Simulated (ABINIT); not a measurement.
## How the form of the self-energy moves the gap of Selenium (P3_121, 3 atoms a cell)

Wanted: the gap of Selenium (P3_121, 3 atoms a cell) under several approximations, with cost.

Method: PBE and many-body steps on it, plane waves, in ABINIT 10.8.3.

**Experimental background.**

- Gap 1.68 eV: quasiparticle gap from dI/dV; STS; 78 K; film (ultrathin trigonal Se film on Te film) (“Selenium / Tellurium Two-Dimensional Structures: from Isovalent Se Dopants in Te to Atomically Thin Se Films”, 2023, arxiv:2307.02723).

- Gap 1.95 ± 0.04 eV: optical gap from Tauc plot, consistent with EQE derivative; UV-vis absorption; film (evaporated film annealed at 200 C for 2 min) (“Ultrathin high band gap solar cells with improved efficiencies from the world’s oldest photovoltaic material”, 2017, pmc:5613033).

Most raw output is cut from this account.

### Step 1. The structure

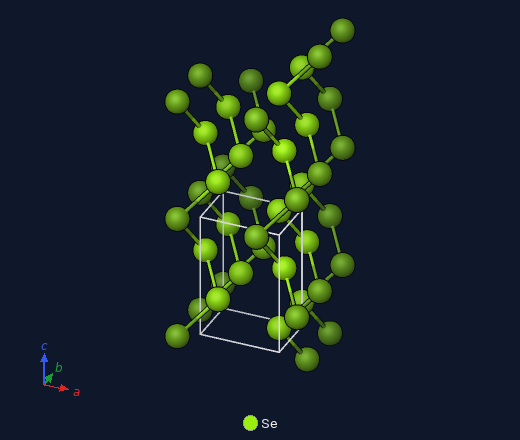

The starting structure, seen from a free direction (selenium green). 1×2×2 cells are drawn. Some periodic images of atoms are drawn too.

The cell and positions come from the Crystallography Open Database and are kept as given unless a step says otherwise.

### Step 2. Empty states on the mesh, 3×3×2 mesh, 163 bands

This step: ABINIT 10.8.3; DFT, PBE, plane waves, norm-conserving pseudopotentials.

The sums over transitions need many empty states on a uniform mesh; this step solves for them.

Contents of run.abi:

```
acell 3*1.0 Angstrom
rprim 
  4.366199999998 0.000000000000 0.000000000000
  -2.183099999999 3.781240118002 0.000000000000
  0.000000000000 0.000000000000 4.953600000000
ntypat 1
znucl 34
natom 3
typat 1 1 1
xred 
  0.225400000000 -0.000000000000 0.333333333333
  -0.000000000000 0.225400000000 0.666666666667
  0.774600000000 0.774600000000 0.000000000000
pp_dirpath "pseudos"
pseudos "Se.upf"
ecut 48
ngkpt 3 3 2
nshiftk 1
shiftk 0 0 0
kptopt 1
chksymbreak 0
iscf -2
irdden 1
istwfk *1
nband 163
nbdbuf 14
tolwfr 1e-09
nstep 60
prtvol 0
indata_prefix "in"
outdata_prefix "out"
tmpdata_prefix "tmp"
```

Run with:

```
> OMP_NUM_THREADS=1 mpirun -n 4 abinit run.abi > log
```

Elapsed: 4.2 min, on 4 MPI ranks of Intel Xeon Platinum 8259CL at 2.50GHz (Skylake/Cascade Lake), shared host; peak memory 0.51 GiB.

This step gave:

```yaml
gap: 1.265 eV
k_of_the_valence_top: 0.3333, 0.3333, 0.5
k_of_the_conduction_bottom: 0.3333, 0.3333, 0.5
least_direct_gap: 1.265 eV
k_points_computed: 6
lowest_point_of_the_top_converged_band_above_the_valence_top: 63.9449 eV
```

On this mesh the gap is 1.265 eV.

The density comes from a self-consistent run that is not shown.

### Step 3. Screening, 3×3×2 mesh, 149 bands, screening to 152.4 eV

The RPA dielectric matrix is built and inverted for each q.

This step: RPA screening on PBE, plane waves, norm-conserving pseudopotentials.

Changes to run.abi since step 2:

```diff
@@ -21,10 +21,11 @@
 chksymbreak 0
-iscf -2
-irdden 1
 istwfk *1
-nband 163
-nbdbuf 14
-tolwfr 1e-09
-nstep 60
-prtvol 0
+occopt 1
+irdwfk 1
+optdriver 3
+nband 149
+ecuteps 5.6
+inclvkb 2
+awtr 1
+symchi 1
 indata_prefix "in"
```

Wall time 4.1 min (4 MPI ranks); peak memory 1.7 GiB; 16 min of CPU time.

This step gave:

* ε∞ with local fields, on this mesh, along the program's q direction: 15.67
* the same without local fields: 17.82
* plasma frequency: 34.84 eV
* plane waves in the screening matrix: 363

Local fields lower ε∞ by 12 %. On a Γ-centred mesh this coarse the value itself is usually too large, while a short band sum pulls it down.

### Step 4. G0W0, Godby-Needs plasmon pole

The self-energy is evaluated for the states that the input lists, and the levels follow from it, in one-shot runs by the linearised quasiparticle equation.

This step: G0W0 on PBE, plane waves, norm-conserving pseudopotentials.

Changes to run.abi since step 3:

```diff
@@ -24,8 +24,17 @@
 irdwfk 1
-optdriver 3
+optdriver 4
 nband 149
+gwcalctyp 0
+ecutsigx 48
+symsigma 1
+nkptgw 2
+kptgw 
+  0.3333333333 0.3333333333 0.5000000000
+  0.0000000000 0.0000000000 0.0000000000
+bdgw 
+  35 39
+  34 38
 ecuteps 5.6
-inclvkb 2
-awtr 1
-symchi 1
+irdscr 1
+ppmodel 1
 indata_prefix "in"
```

The job ended after 42 s (4 MPI ranks; peak memory 1.3 GiB).

Numbers from this step:

```yaml
g0w0_gap_on_the_points_computed: 1.921 eV
starting_gap_on_the_mesh: 1.265 eV
k_of_the_valence_top: 0.3333, 0.3333, 0.5
k_of_the_conduction_bottom: 0.3333, 0.3333, 0.5
z_at_the_valence_top: 0.782
z_at_the_conduction_bottom: 0.787
least_direct_g0w0_gap_on_the_computed_points: 1.921 eV
```

The gap on the mesh goes from 1.27 eV to 1.92 eV, a correction of +0.66 eV.

### Step 5. G0W0, Hybertsen-Louie plasmon pole

Changes to run.abi since step 4:

```diff
@@ -38,3 +38,3 @@
 irdscr 1
-ppmodel 1
+ppmodel 2
 indata_prefix "in"
```

Run time: 44 s. Hardware: 4 MPI ranks; peak memory 1.3 GiB.

Numbers from this step:

```
G0W0 gap on the points computed              : 2.033 eV
starting gap on the mesh                     : 1.265 eV
k of the valence top                         : 0.3333, 0.3333, 0.5
k of the conduction bottom                   : 0.3333, 0.3333, 0.5
Z at the valence top                         : 0.872
Z at the conduction bottom                   : 0.873
least direct G0W0 gap on the computed points : 2.033 eV
```

Against G0W0 in ABINIT (3×3×2 mesh, 149 bands, screening to 152.4 eV, Godby-Needs plasmon pole), the gap moves by +0.112 eV.

### Step 6. G0W0, von der Linden-Horsch plasmon pole

Changes to run.abi since step 5:

```diff
@@ -38,3 +38,3 @@
 irdscr 1
-ppmodel 2
+ppmodel 3
 indata_prefix "in"
```

The job ended after 33 s (4 MPI ranks; peak memory 1.2 GiB).

This step gave:

| Item | Value |
| --- | --- |
| G0W0 gap on the points computed | 2.070 eV |
| starting gap on the mesh | 1.265 eV |
| k of the valence top | 0.3333, 0.3333, 0.5 |
| k of the conduction bottom | 0.3333, 0.3333, 0.5 |
| least direct G0W0 gap on the computed points | 2.070 eV |

Against G0W0 in ABINIT (3×3×2 mesh, 149 bands, screening to 152.4 eV, Godby-Needs plasmon pole), the gap moves by +0.149 eV.

### Step 7. G0W0, Engel-Farid plasmon pole

Changes to run.abi since step 6:

```diff
@@ -38,3 +38,3 @@
 irdscr 1
-ppmodel 3
+ppmodel 4
 indata_prefix "in"
```

Run time: 31 s. Hardware: 4 MPI ranks; peak memory 1.3 GiB; 2 min of CPU time.

Numbers from this step:

- G0W0 gap on the points computed: 1.958 eV
- starting gap on the mesh: 1.265 eV
- k of the valence top: 0.3333, 0.3333, 0.5
- k of the conduction bottom: 0.3333, 0.3333, 0.5
- least direct G0W0 gap on the computed points: 1.958 eV

Against G0W0 in ABINIT (3×3×2 mesh, 149 bands, screening to 152.4 eV, Godby-Needs plasmon pole), the gap moves by +0.037 eV.

### Step 8. One-shot Hartree-Fock

This step: one-shot Hartree-Fock on PBE, plane waves, norm-conserving pseudopotentials.

Changes to run.abi since step 7:

```diff
@@ -25,4 +25,4 @@
 optdriver 4
-nband 149
-gwcalctyp 0
+nband 40
+gwcalctyp 5
 ecutsigx 48
@@ -36,5 +36,4 @@
   34 38
-ecuteps 5.6
-irdscr 1
-ppmodel 4
+ixc_sigma 40
+fftgw 31
 indata_prefix "in"
```

Wall time 10 s (4 MPI ranks); peak memory 0.95 GiB.

This step gave:

- quasiparticle gap on the points computed: 7.336 eV
- starting gap on the mesh: 1.265 eV
- k of the valence top: 0.3333, 0.3333, 0.5
- k of the conduction bottom: 0.3333, 0.3333, 0.5
- least direct quasiparticle gap on the computed points: 7.336 eV

Against G0W0 in ABINIT (3×3×2 mesh, 149 bands, screening to 152.4 eV, Godby-Needs plasmon pole), the gap moves by +5.415 eV.

### Step 9. Screening, 3×3×2 mesh, 149 bands, screening to 152.4 eV

This step: RPA screening on PBE, plane waves, norm-conserving pseudopotentials.

Changes to run.abi since step 8:

```diff
@@ -24,16 +24,11 @@
 irdwfk 1
-optdriver 4
-nband 40
-gwcalctyp 5
-ecutsigx 48
-symsigma 1
-nkptgw 2
-kptgw 
-  0.3333333333 0.3333333333 0.5000000000
-  0.0000000000 0.0000000000 0.0000000000
-bdgw 
-  35 39
-  34 38
-ixc_sigma 40
-fftgw 31
+optdriver 3
+nband 149
+ecuteps 5.6
+inclvkb 2
+awtr 1
+symchi 1
+gwcalctyp 1
+nfreqre 0
+nfreqim 16
 indata_prefix "in"
```

Run time: 9.5 min. Hardware: 4 MPI ranks; peak memory 1.8 GiB; 38 min of CPU time.

This step gave:

```
ε∞ with local fields, on this mesh, along the program's q direction : 15.67
the same without local fields                                       : 17.82
plasma frequency                                                    : 34.84 eV
plane waves in the screening matrix                                 : 363
```

### Step 10. G0W0, analytic continuation

This step: G0W0 on PBE, plane waves, norm-conserving pseudopotentials.

Changes to run.abi since step 9:

```diff
@@ -24,11 +24,18 @@
 irdwfk 1
-optdriver 3
+optdriver 4
 nband 149
+gwcalctyp 1
+ecutsigx 48
+symsigma 1
+nkptgw 2
+kptgw 
+  0.3333333333 0.3333333333 0.5000000000
+  0.0000000000 0.0000000000 0.0000000000
+bdgw 
+  35 39
+  34 38
 ecuteps 5.6
-inclvkb 2
-awtr 1
-symchi 1
-gwcalctyp 1
-nfreqre 0
-nfreqim 16
+irdscr 1
+nomegasi 12
+omegasimax 25 eV
 indata_prefix "in"
```

The job ended after 42 s (4 MPI ranks; peak memory 1.7 GiB; 2.8 min of CPU time).

Numbers from this step:

```yaml
g0w0_gap_on_the_points_computed: 1.707 eV
starting_gap_on_the_mesh: 1.265 eV
k_of_the_valence_top: 0.3333, 0.3333, 0.5
k_of_the_conduction_bottom: 0.3333, 0.3333, 0.5
least_direct_g0w0_gap_on_the_computed_points: 1.707 eV
```

Against G0W0 in ABINIT (3×3×2 mesh, 149 bands, screening to 152.4 eV, Godby-Needs plasmon pole), the gap moves by −0.214 eV.

### Step 11. The runs together

Times are wall times on 4 MPI ranks of Intel Xeon Platinum 8259CL at 2.50GHz (Skylake/Cascade Lake), shared host. The host was busy with other work, so they are no guide to cost. A run's time includes the screening step that it read.

```
                                     run   mesh  bands  screening cutoff (eV)  DFT gap (eV)  gap on the mesh (eV)  direct (eV)  ε∞ used     time
          G0W0, Godby-Needs plasmon pole  3×3×2    149                  152.4         1.265                 1.921        1.921    15.67  4.8 min
      G0W0, Hybertsen-Louie plasmon pole  3×3×2    149                  152.4         1.265                 2.033        2.033    15.67  4.8 min
G0W0, von der Linden-Horsch plasmon pole  3×3×2    149                  152.4         1.265                 2.070        2.070    15.67  4.6 min
          G0W0, Engel-Farid plasmon pole  3×3×2    149                  152.4         1.265                 1.958        1.958    15.67  4.6 min
                   one-shot Hartree-Fock  3×3×2      -                      -         1.265                 7.336        7.336        -     10 s
             G0W0, analytic continuation  3×3×2    149                  152.4         1.265                 1.707        1.707    15.67   10 min
```

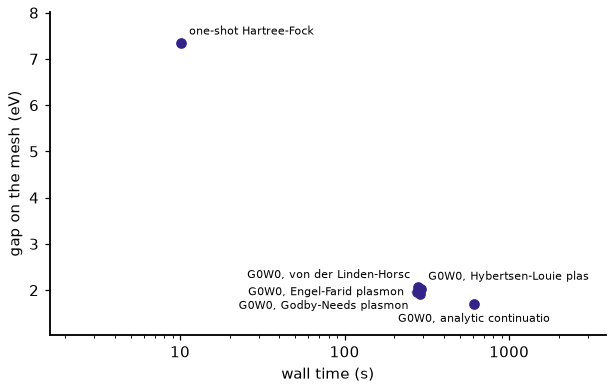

Result against wall time.

### Step 12. What came out

| Property | Result |
| --- | --- |
| G0W0, Godby-Needs plasmon pole | 1.921 eV |
| G0W0, Hybertsen-Louie plasmon pole | 2.033 eV |
| G0W0, von der Linden-Horsch plasmon pole | 2.070 eV |
| G0W0, Engel-Farid plasmon pole | 1.958 eV |
| one-shot Hartree-Fock | 7.336 eV |
| G0W0, analytic continuation | 1.707 eV |
| known limits | not at the basis limit; no spin-orbit coupling; coarse k mesh |

What this shows: G0W0, Hybertsen-Louie plasmon pole: +0.112 eV against G0W0, Godby-Needs plasmon pole. G0W0, von der Linden-Horsch plasmon pole: +0.149 eV against G0W0, Godby-Needs plasmon pole. G0W0, Engel-Farid plasmon pole: +0.037 eV against G0W0, Godby-Needs plasmon pole. One-shot Hartree-Fock: +5.415 eV against G0W0, Godby-Needs plasmon pole. G0W0, analytic continuation: −0.214 eV against G0W0, Godby-Needs plasmon pole. Bare exchange alone opens the gap to 7.34 eV; against G0W0, correlation takes back 5.42 eV. Against experiment, by G0W0, Godby-Needs plasmon pole: the gap of 1.92 eV lies +0.24 eV from the measured 1.68 eV (electronic, 78 K, 2023); the gap of 1.92 eV lies −0.03 eV from the measured 1.95 ± 0.04 eV (optical, 2017). An exciton line or allowed optical edge lies below the quasiparticle gap by the binding energy; a forbidden edge can push the onset above it. These are gaps on the mesh, at modest bands and cutoff. The calculation has static nuclei and no excitons; a measured gap holds zero-point and thermal motion, which mostly lowers it. Bands and cutoff are finite, so the gap is not at the basis limit. The miss can reach some tenths of an eV and take either sign; the mesh is an error of its own. In the G0W0 runs levels were corrected at 2 k points alone, so a gap called «on the mesh» is the least over those, and an edge elsewhere would be missed. The 3×3×2 mesh is coarse for this cell, which bears on the long-range parts of exchange and screening. The many-body steps are scalar-relativistic: spin-orbit coupling is not in them.

[Paths, hosts, dates, memory and timing lines, banners, echoed tables and standing remarks are left out of the program output.]

[Logs are printed without paths, hosts, clocks, repeated set-up lines and the standing remarks that a program may print on its own settings, such as how far it seeks lower states.]

[Runs of the session that timed out or met a known fault of the program may be left out.]

[Hosts, paths, dates, database ids (printed as entryN), source tags and the programs' standing remarks are cut or masked in the printed files.]

[G0W0 gaps are taken among the corrected bands and points alone; a level outside them can change the order at an edge.]

[Where the unnamed code stands beside ABINIT at settings called matched, ABINIT's density can come from a denser mesh and the files from another edition; pairs whose starting gaps differed by over 0.03 eV were left out, so agreement reads better than it is.]
